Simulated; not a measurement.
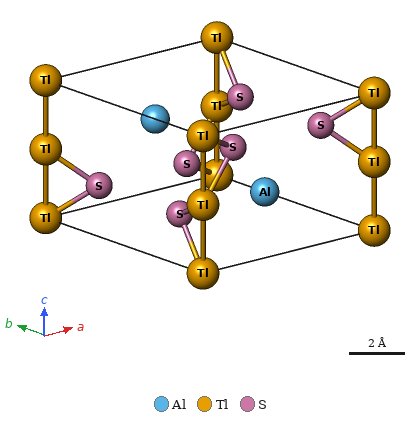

**Figure 1.** The input geometry (ball-and-stick view of the cell of the calculation, seen at an oblique angle).

## Geometry relaxation of AlTlS₃ (part 1 of 3)

System: AlTlS₃ (10 atoms in the cell).
Method: DFT PBE, scalar-relativistic, plane waves, PAW, no spin polarisation.

The structure was made by a generator, so it may or may not be a known phase.

**Input**
```yaml
crystal:
  lattice:
    - [6.938837, 0.0, 0.0]
    - [-3.4694185, 6.00920911, 0.0]
    - [0.0, 0.0, 5.86197779]
  atoms:
    - { symbol: Al, position: [0.33333333, 0.66666667, 0.75] }
    - { symbol: Al, position: [0.66666667, 0.33333333, 0.25] }
    - { symbol: Tl, position: [0.0, 0.0, 0.0] }
    - { symbol: Tl, position: [0.0, 0.0, 0.5] }
    - { symbol: S, position: [0.16272266, 0.32544532, 0.25] }
    - { symbol: S, position: [0.83727734, 0.16272266, 0.75] }
    - { symbol: S, position: [0.32544532, 0.16272266, 0.75] }
    - { symbol: S, position: [0.67455468, 0.83727734, 0.25] }
    - { symbol: S, position: [0.16272266, 0.83727734, 0.25] }
    - { symbol: S, position: [0.83727734, 0.67455468, 0.75] }
basis:
  ecutwfc: 420
kpoints:
  mp_grid: { grid: [3, 3, 4] }
hamiltonian:
  xc: pbe
scf:
  occupations: { method: gaussian, width: 0.1 }
  lower_state_search: "off"
output:
  forces: true
  stress: true
  eigenvalues: true
relax:
  adjacent_minimum: "off"
  f_tol: 0.04
  max_steps: 70
  cell: { stress_tol: 0.4 }
```

Command:
```bash
dft run input.yaml --threads 1 --pin off --max-ram 2560MiB --backend cpu --events-out ev --progress --plain --runs-dir out
```

**Log**
```
Engine: dft, aarch64-unknown-linux-gnu
Pseudopotentials: kind: paw
Pseudopotential: Al, paw, valence charge 3, recommended cutoff 420 eV (normal), Al.paw
Pseudopotential: Tl, paw, valence charge 13, recommended cutoff 420 eV (normal), Tl.paw
Pseudopotential: S, paw, valence charge 6, recommended cutoff 420 eV (normal), S.paw
Functional definition: PBE
  parameter kappa = 0.804
  parameter beta = 0.06672455060314922
  exchange = pbe_x(kappa = kappa, mu = beta*pi^2/3)
  correlation = pbe_c(beta = beta)
Crystal: 10 atoms, lattice volume = 244.426 Å³
Basis set: ecut = 420 eV, 4813 PW (Γ), exchange–correlation on 96×96×80 points (8 copies of the dense FFT grid, shifted against one another)
Bands: 44, of which v1, the nominal top of the filled ones, is band 34 counted from 1 (33 counted from 0)
Symmetry: 24 space group operations
Space group: P63/mmc (ITA 194), of the structure as read, at distance tolerance 6.3e-5 Å
k-points: 9 of 36
Non-local potential: Al, projectors of the file, l = 0: 2, l = 1: 2, l = 2: 1
Non-local potential: Tl, projectors of the file, l = 0: 2, l = 1: 2, l = 2: 2, l = 3: 1
Non-local potential: S, projectors of the file, l = 0: 2, l = 1: 2, l = 2: 2
PAW form: soft (Blöchl's): semilocal exchange-correlation on the pseudo side does not see the compensation charge
PAW one-centre angular grid: Al, 110 points (default); XC on 64 Gauss nodes
PAW one-centre angular grid: Tl, 590 points (default); XC on 64 Gauss nodes
PAW one-centre angular grid: S, 110 points (default); XC on 64 Gauss nodes
Initial density: superposition of atomic densities (neutral atoms: chi_scale 0, normalization atom), corrected by the library's trained network
Initial wavefunctions: pseudopotential atomic-orbital guess
Functional: x = pbe(κ = 0.804, μ = 0.2195149727645171), c = pbe(β = 0.06672455060314922)
SCF iter   1: F=—  HF=-29366.522346 eV  |F-HF|=—  |Δ(HF+E_count)|=         —  Δρ=4.43e-3  dr2=1.02e-1  ethr=1.77e-3  ⟨swp⟩=8.0  Hψ=1840  notcnv=0  defer=4
preconditioner: auto → Kerker (q_TF=auto, 2.204 Å⁻¹)  [metal: Δε(μ)=0.086 eV  Ē_g=9.735 eV  σ=0.100 eV  W_gap=0.40  n_scr=46 (ndim 8)  ℏωp=19.6 eV  f_vac=0.000  D(μ)=12.10/eV (n_scr^D=118)]
SCF iter   2: F=—  HF=-29366.504886 eV  |F-HF|=—  |Δ(HF+E_count)|=   1.75e-2  Δρ=2.43e-3  dr2=3.49e-2  ethr=1.50e-4  ⟨swp⟩=1.0  Hψ=468  notcnv=0  defer=5
SCF iter   3: F=—  HF=-29366.496996 eV  |F-HF|=—  |Δ(HF+E_count)|=   7.89e-3  Δρ=4.04e-4  dr2=7.57e-4  ethr=5.14e-5  ⟨swp⟩=2.0  Hψ=512  notcnv=0  defer=5
SCF iter   4: F=—  HF=-29366.496920 eV  |F-HF|=—  |Δ(HF+E_count)|=   7.61e-5  Δρ=1.13e-4  dr2=5.12e-5  ethr=1.11e-6  ⟨swp⟩=2.1  Hψ=531  notcnv=0  defer=5
SCF iter   5: F=—  HF=-29366.497114 eV  |F-HF|=—  |Δ(HF+E_count)|=   1.94e-4  Δρ=3.99e-5  dr2=4.58e-6  ethr=7.53e-8  ⟨swp⟩=2.7  Hψ=703  notcnv=0  defer=5
SCF iter   6: F=—  HF=-29366.497117 eV  |F-HF|=—  |Δ(HF+E_count)|=   3.15e-6  Δρ=9.62e-6  dr2=3.35e-7  ethr=6.74e-9  ⟨swp⟩=2.0  Hψ=602  notcnv=0  defer=5
SCF iter   7: F=-29366.497117 eV  HF=-29366.497117 eV  |F-HF|=4.37e-10  |Δ(HF+E_count)|=   1.95e-7  Δρ=2.65e-6  dr2=3.73e-8  ethr=1.47e-10  ⟨swp⟩=10.1  Hψ=1874  notcnv=0
SCF 1 converged in 7 iterations: F = -29366.497117 eV  dr2 = 3.73e-8
  greatest PAW one-centre occupation: 0.964 electrons in one spin orbital (limit 2), on the Tl atom at site 3 (counted from 0), in its partial waves of l = 2
relax step   1: F+E_penalty+E_count = -29366.49711711 eV  Δ(F+E_penalty+E_count) = +0.000e0 eV  max|allowed force component| = 3.143e0 eV/Å  Δτ_max = 0.0000 Å  P = +10.334 GPa  Ω = 244.426 Å³  (7 SCF iters, dr2 threshold 1.00e-7 eV, accepted)
Crystal: 10 atoms, lattice volume = 252.964 Å³
Basis set: ecut = 420 eV, 5013 PW (Γ), exchange–correlation on 96×96×80 points (8 copies of the dense FFT grid, shifted against one another)
Initial density: handed on by an earlier stage of this run
Initial wavefunctions: those handed on with the density
iter 1 solved again at ethr=3.47e-4 eV; its pass at ethr=3.10e-3 eV (dr2=2.36e-1 eV) is discarded
SCF iter   1: F=—  HF=-29369.262507 eV  |F-HF|=—  |Δ(HF+E_count)|=         —  Δρ=9.97e-3  dr2=2.36e-1  ethr=3.47e-4  ⟨swp⟩=2.0  Hψ=2234  notcnv=0
preconditioner: auto → Resta (q_TF=auto, 2.192 Å⁻¹)  ε∞=5.3  [insulator: Δε(μ)=0.102 eV  Ē_g=9.313 eV  σ=0.100 eV  W_gap=0.52  n_scr=46 (ndim 8)  ℏωp=19.3 eV  f_vac=0.000  D(μ)=10.92/eV (n_scr^D=94)  ε∞_Penn≈5.3]
SCF iter   2: F=—  HF=-29369.207357 eV  |F-HF|=—  |Δ(HF+E_count)|=   5.51e-2  Δρ=4.65e-3  dr2=5.13e-2  ethr=3.47e-4  ⟨swp⟩=1.2  Hψ=444  notcnv=0
SCF iter   3: F=—  HF=-29369.195739 eV  |F-HF|=—  |Δ(HF+E_count)|=   1.16e-2  Δρ=6.81e-4  dr2=8.65e-4  ethr=7.54e-5  ⟨swp⟩=2.6  Hψ=721  notcnv=0
SCF iter   4: F=—  HF=-29369.195864 eV  |F-HF|=—  |Δ(HF+E_count)|=   1.24e-4  Δρ=1.27e-4  dr2=4.59e-5  ethr=1.27e-6  ⟨swp⟩=2.1  Hψ=706  notcnv=0
SCF iter   5: F=—  HF=-29369.195885 eV  |F-HF|=—  |Δ(HF+E_count)|=   2.19e-5  Δρ=3.09e-5  dr2=2.42e-6  ethr=6.75e-8  ⟨swp⟩=2.8  Hψ=723  notcnv=0
SCF iter   6: F=-29369.195888 eV  HF=-29369.195888 eV  |F-HF|=8.30e-8  |Δ(HF+E_count)|=   2.18e-6  Δρ=5.19e-6  dr2=9.02e-8  ethr=1.47e-9  ⟨swp⟩=6.4  Hψ=1648  notcnv=0
SCF 2 converged in 6 iterations: F = -29369.195888 eV  dr2 = 9.02e-8
  greatest PAW one-centre occupation: 0.964 electrons in one spin orbital (limit 2), on the Tl atom at site 2 (counted from 0), in its partial waves of l = 2
relax step   2: F+E_penalty+E_count = -29369.19588776 eV  Δ(F+E_penalty+E_count) = -2.699e0 eV  max|allowed force component| = 8.782e-1 eV/Å  Δτ_max = 0.1697 Å  P = +0.474 GPa  Ω = 252.964 Å³  energy of the carried Pulay correction = -1.469e-3 eV  (6 SCF iters, dr2 threshold 1.00e-6 eV, accepted)
[... from here on the SCF iterations and repeated set-up lines of each step are left out, up to the last step ...]
SCF 3 converged in 6 iterations: F = -29370.543625 eV  dr2 = 3.56e-7
relax step   3: F+E_penalty+E_count = -29370.54362533 eV  Δ(F+E_penalty+E_count) = -1.348e0 eV  max|allowed force component| = 6.128e-1 eV/Å  Δτ_max = 0.1190 Å  P = +0.028 GPa  Ω = 238.192 Å³  energy of the carried Pulay correction = +1.106e-3 eV  (6 SCF iters, dr2 threshold 1.00e-6 eV, accepted)
SCF 4 converged in 6 iterations: F = -29371.371550 eV  dr2 = 5.53e-7
relax step   4: F+E_penalty+E_count = -29371.37155002 eV  Δ(F+E_penalty+E_count) = -8.279e-1 eV  max|allowed force component| = 1.886e-1 eV/Å  Δτ_max = 0.0847 Å  P = +1.263 GPa  Ω = 228.304 Å³  energy of the carried Pulay correction = +2.919e-3 eV  (6 SCF iters, dr2 threshold 1.00e-6 eV, accepted)
SCF 5 converged in 6 iterations: F = -29371.693760 eV  dr2 = 2.96e-8
relax step   5: F+E_penalty+E_count = -29371.69375956 eV  Δ(F+E_penalty+E_count) = -3.222e-1 eV  max|allowed force component| = 2.908e-1 eV/Å  Δτ_max = 0.0056 Å  P = +1.354 GPa  Ω = 230.726 Å³  energy of the carried Pulay correction = +2.468e-3 eV  (6 SCF iters, dr2 threshold 1.00e-6 eV, accepted)
SCF 6 converged in 6 iterations: F = -29371.923299 eV  dr2 = 2.34e-7
relax step   6: F+E_penalty+E_count = -29371.92329893 eV  Δ(F+E_penalty+E_count) = -2.295e-1 eV  max|allowed force component| = 5.326e-3 eV/Å  Δτ_max = 0.0382 Å  P = +1.577 GPa  Ω = 231.837 Å³  energy of the carried Pulay correction = +2.262e-3 eV  (6 SCF iters, dr2 threshold 1.00e-6 eV, accepted)
SCF 7 converged in 6 iterations: F = -29372.011157 eV  dr2 = 1.15e-7
relax step   7: F+E_penalty+E_count = -29372.01115743 eV  Δ(F+E_penalty+E_count) = -8.786e-2 eV  max|allowed force component| = 4.950e-2 eV/Å  Δτ_max = 0.0145 Å  P = -0.193 GPa  Ω = 240.770 Å³  energy of the carried Pulay correction = +6.450e-4 eV  (6 SCF iters, dr2 threshold 1.00e-6 eV, accepted)
SCF 8 converged in 6 iterations: F = -29372.015251 eV  dr2 = 2.84e-8
relax step   8: F+E_penalty+E_count = -29372.01525100 eV  Δ(F+E_penalty+E_count) = -4.094e-3 eV  max|allowed force component| = 5.875e-3 eV/Å  Δτ_max = 0.0045 Å  P = +0.173 GPa  Ω = 239.638 Å³  energy of the carried Pulay correction = +8.466e-4 eV  (6 SCF iters, dr2 threshold 4.30e-7 eV, accepted)
SCF 9 converged in 6 iterations: F = -29372.164920 eV  dr2 = 4.53e-10
relax step   9: F+E_penalty+E_count = -29372.16491954 eV  Δ(F+E_penalty+E_count) = -1.497e-1 eV  max|allowed force component| = 7.175e-3 eV/Å  Δτ_max = 0.0000 Å  P = +0.911 GPa  Ω = 239.638 Å³  stress off target by 2.12e0 GPa  SCF on the basis re-selected at this cell (its energy is not comparable with the rows above)  (6 SCF iters)
SCF 10 converged in 6 iterations: F = -29372.253562 eV  dr2 = 1.19e-7
relax step  10: F+E_penalty+E_count = -29372.25356190 eV  Δ(F+E_penalty+E_count) = -8.864e-2 eV  max|allowed force component| = 6.597e-2 eV/Å  Δτ_max = 0.0122 Å  P = +0.196 GPa  Ω = 246.377 Å³  energy of the carried Pulay correction = -7.685e-4 eV  (6 SCF iters, dr2 threshold 1.00e-6 eV, accepted)
SCF 11 converged in 6 iterations: F = -29372.313278 eV  dr2 = 1.02e-8
relax step  11: F+E_penalty+E_count = -29372.31327839 eV  Δ(F+E_penalty+E_count) = -5.972e-2 eV  max|allowed force component| = 2.393e-2 eV/Å  Δτ_max = 0.0061 Å  P = +0.275 GPa  Ω = 250.361 Å³  energy of the carried Pulay correction = -1.199e-3 eV  (6 SCF iters, dr2 threshold 1.00e-6 eV, accepted)
SCF 12 converged in 6 iterations: F = -29372.356818 eV  dr2 = 8.18e-8
relax step  12: F+E_penalty+E_count = -29372.35681848 eV  Δ(F+E_penalty+E_count) = -4.354e-2 eV  max|allowed force component| = 5.775e-3 eV/Å  Δτ_max = 0.0003 Å  P = +0.193 GPa  Ω = 255.125 Å³  energy of the carried Pulay correction = -1.709e-3 eV  (6 SCF iters, dr2 threshold 1.00e-6 eV, accepted)
SCF 13 converged in 6 iterations: F = -29372.387323 eV  dr2 = 1.00e-7
relax step  13: F+E_penalty+E_count = -29372.38732251 eV  Δ(F+E_penalty+E_count) = -3.050e-2 eV  max|allowed force component| = 8.665e-3 eV/Å  Δτ_max = 0.0047 Å  P = +0.172 GPa  Ω = 259.199 Å³  energy of the carried Pulay correction = -2.133e-3 eV  (6 SCF iters, dr2 threshold 1.00e-6 eV, accepted)
SCF 14 converged in 6 iterations: F = -29372.407464 eV  dr2 = 9.62e-8
relax step  14: F+E_penalty+E_count = -29372.40746394 eV  Δ(F+E_penalty+E_count) = -2.014e-2 eV  max|allowed force component| = 4.942e-2 eV/Å  Δτ_max = 0.0027 Å  P = +0.054 GPa  Ω = 264.109 Å³  energy of the carried Pulay correction = -2.640e-3 eV  (6 SCF iters, dr2 threshold 6.46e-7 eV, accepted)
SCF 15 converged in 6 iterations: F = -29372.412966 eV  dr2 = 9.13e-8
relax step  15: F+E_penalty+E_count = -29372.41296624 eV  Δ(F+E_penalty+E_count) = -5.502e-3 eV  max|allowed force component| = 6.009e-2 eV/Å  Δτ_max = 0.0292 Å  P = +0.444 GPa  Ω = 263.795 Å³  energy of the carried Pulay correction = -2.571e-3 eV  (6 SCF iters, dr2 threshold 1.53e-7 eV, accepted)
SCF 16 converged in 6 iterations: F = -29372.422223 eV  dr2 = 7.50e-8
relax step  16: F+E_penalty+E_count = -29372.42222256 eV  Δ(F+E_penalty+E_count) = -9.256e-3 eV  max|allowed force component| = 5.317e-2 eV/Å  Δτ_max = 0.0018 Å  P = -0.251 GPa  Ω = 271.556 Å³  energy of the carried Pulay correction = -3.372e-3 eV  (6 SCF iters, dr2 threshold 5.48e-7 eV, accepted)
SCF 17 converged in 6 iterations: F = -29372.422730 eV  dr2 = 1.42e-7
relax step  17: F+E_penalty+E_count = -29372.42273016 eV  Δ(F+E_penalty+E_count) = -5.076e-4 eV  max|allowed force component| = 3.312e-2 eV/Å  Δτ_max = 0.0030 Å  P = +0.023 GPa  Ω = 272.461 Å³  energy of the carried Pulay correction = -3.444e-3 eV  (6 SCF iters, dr2 threshold 1.77e-7 eV, accepted)
SCF 18 converged in 7 iterations: F = -29372.423940 eV  dr2 = 6.63e-10
relax step  18: F+E_penalty+E_count = -29372.42393974 eV  Δ(F+E_penalty+E_count) = -1.210e-3 eV  max|allowed force component| = 3.438e-2 eV/Å  Δτ_max = 0.0033 Å  P = +0.115 GPa  Ω = 270.029 Å³  energy of the carried Pulay correction = -3.208e-3 eV  (7 SCF iters, accepted)
SCF 19 converged in 6 iterations: F = -29372.526722 eV  dr2 = 5.04e-9
relax step  19: F+E_penalty+E_count = -29372.52672163 eV  Δ(F+E_penalty+E_count) = -1.028e-1 eV  max|allowed force component| = 3.449e-2 eV/Å  Δτ_max = 0.0000 Å  P = +0.611 GPa  Ω = 270.029 Å³  stress off target by 1.50e0 GPa  SCF on the basis re-selected at this cell (its energy is not comparable with the rows above)  (6 SCF iters)
SCF 20 converged in 6 iterations: F = -29372.608708 eV  dr2 = 1.37e-7
relax step  20: F+E_penalty+E_count = -29372.60870850 eV  Δ(F+E_penalty+E_count) = -8.199e-2 eV  max|allowed force component| = 5.714e-3 eV/Å  Δτ_max = 0.0081 Å  P = +0.627 GPa  Ω = 274.375 Å³  energy of the carried Pulay correction = -3.460e-4 eV  (6 SCF iters, dr2 threshold 1.00e-6 eV, accepted)
SCF 21 converged in 5 iterations: F = -29372.678894 eV  dr2 = 9.53e-7
relax step  21: F+E_penalty+E_count = -29372.67889384 eV  Δ(F+E_penalty+E_count) = -7.019e-2 eV  max|allowed force component| = 3.293e-2 eV/Å  Δτ_max = 0.0027 Å  P = +0.526 GPa  Ω = 279.138 Å³  energy of the carried Pulay correction = -7.805e-4 eV  (5 SCF iters, dr2 threshold 1.00e-6 eV, accepted)
SCF 22 converged in 5 iterations: F = -29372.725351 eV  dr2 = 5.82e-7
relax step  22: F+E_penalty+E_count = -29372.72535136 eV  Δ(F+E_penalty+E_count) = -4.646e-2 eV  max|allowed force component| = 3.990e-2 eV/Å  Δτ_max = 0.0074 Å  P = +0.227 GPa  Ω = 284.681 Å³  energy of the carried Pulay correction = -1.364e-3 eV  (5 SCF iters, dr2 threshold 1.00e-6 eV, accepted)
SCF 23 converged in 5 iterations: F = -29372.740196 eV  dr2 = 5.46e-7
relax step  23: F+E_penalty+E_count = -29372.74019602 eV  Δ(F+E_penalty+E_count) = -1.484e-2 eV  max|allowed force component| = 7.185e-2 eV/Å  Δτ_max = 0.0210 Å  P = -0.103 GPa  Ω = 289.312 Å³  energy of the carried Pulay correction = -1.896e-3 eV  (5 SCF iters, dr2 threshold 1.00e-6 eV, accepted)
SCF 24 converged in 4 iterations: F = -29372.741173 eV  dr2 = 1.79e-7
relax step  24: F+E_penalty+E_count = -29372.74117292 eV  Δ(F+E_penalty+E_count) = -9.769e-4 eV  max|allowed force component| = 2.500e-2 eV/Å  Δτ_max = 0.0078 Å  P = +0.004 GPa  Ω = 289.384 Å³  energy of the carried Pulay correction = -1.903e-3 eV  (4 SCF iters, dr2 threshold 3.23e-7 eV, accepted)
Basis set: ecut = 420 eV, 5725 PW (Γ), exchange–correlation on 80×80×150 points (8 copies of the dense FFT grid, shifted against one another)
iter 1 solved again at ethr=1.11e-7 eV; its pass at ethr=3.10e-3 eV (dr2=7.53e-5 eV) is discarded
SCF iter   1: F=—  HF=-29372.745346 eV  |F-HF|=—  |Δ(HF+E_count)|=         —  Δρ=8.42e-5  dr2=2.24e-6  ethr=1.11e-7  ⟨swp⟩=3.4  Hψ=2735  notcnv=0
preconditioner: auto → LDOS  [insulator: Δε(μ)=0.115 eV  Ē_g=9.425 eV  σ=0.100 eV  W_gap=0.52  n_scr=36 (ndim 8)  ℏωp=18.0 eV  f_vac=0.115  D(μ)=2.75/eV (n_scr^D=10)  ε∞_Penn≈4.6  β→1.0]
SCF iter   2: F=—  HF=-29372.745424 eV  |F-HF|=—  |Δ(HF+E_count)|=   7.79e-5  Δρ=8.56e-6  dr2=4.05e-7  ethr=3.29e-9  ⟨swp⟩=2.0  Hψ=702  notcnv=0
SCF iter   3: F=—  HF=-29372.745424 eV  |F-HF|=—  |Δ(HF+E_count)|=   5.02e-8  Δρ=5.17e-6  dr2=1.41e-7  ethr=5.95e-10  ⟨swp⟩=2.0  Hψ=641  notcnv=0
SCF iter   4: F=—  HF=-29372.745424 eV  |F-HF|=—  |Δ(HF+E_count)|=   2.80e-8  Δρ=1.76e-6  dr2=1.86e-8  ethr=2.07e-10  ⟨swp⟩=2.0  Hψ=534  notcnv=0
SCF iter   5: F=-29372.745424 eV  HF=-29372.745424 eV  |F-HF|=5.53e-10  |Δ(HF+E_count)|=   4.15e-9  Δρ=3.89e-7  dr2=8.08e-10  ethr=9.41e-12  ⟨swp⟩=4.7  Hψ=1436  notcnv=0
SCF 25 converged in 5 iterations: F = -29372.745424 eV  dr2 = 8.08e-10
relax step  25: F+E_penalty+E_count = -29372.74542383 eV  Δ(F+E_penalty+E_count) = -4.251e-3 eV  max|allowed force component| = 2.467e-2 eV/Å  Δτ_max = 0.0000 Å  P = +0.017 GPa  Ω = 289.384 Å³  stress off target by 2.31e-2 GPa  SCF on the basis re-selected at this cell (its energy is not comparable with the rows above)  (5 SCF iters)
```

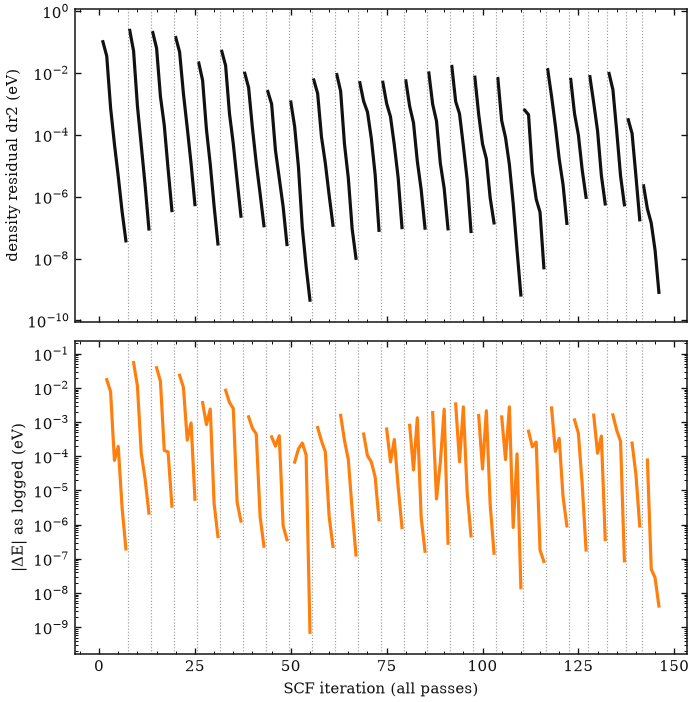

**Figure 2.** Convergence of the self-consistent field: density residual dr2 and size of the energy change against the SCF iteration. The dotted lines part the SCF passes of the relaxation: geometry steps, rejected trials and re-solves on a re-selected basis. The 25 passes take 4 to 7 iterations each, 146 in all.

Timing: the PBE cell relaxation behind this (10 atoms in its input) took 3 min on one thread of Arm Neoverse V1, with a peak memory of 0.48 GiB. The host was shared, so the time is rough. The program was a development build.
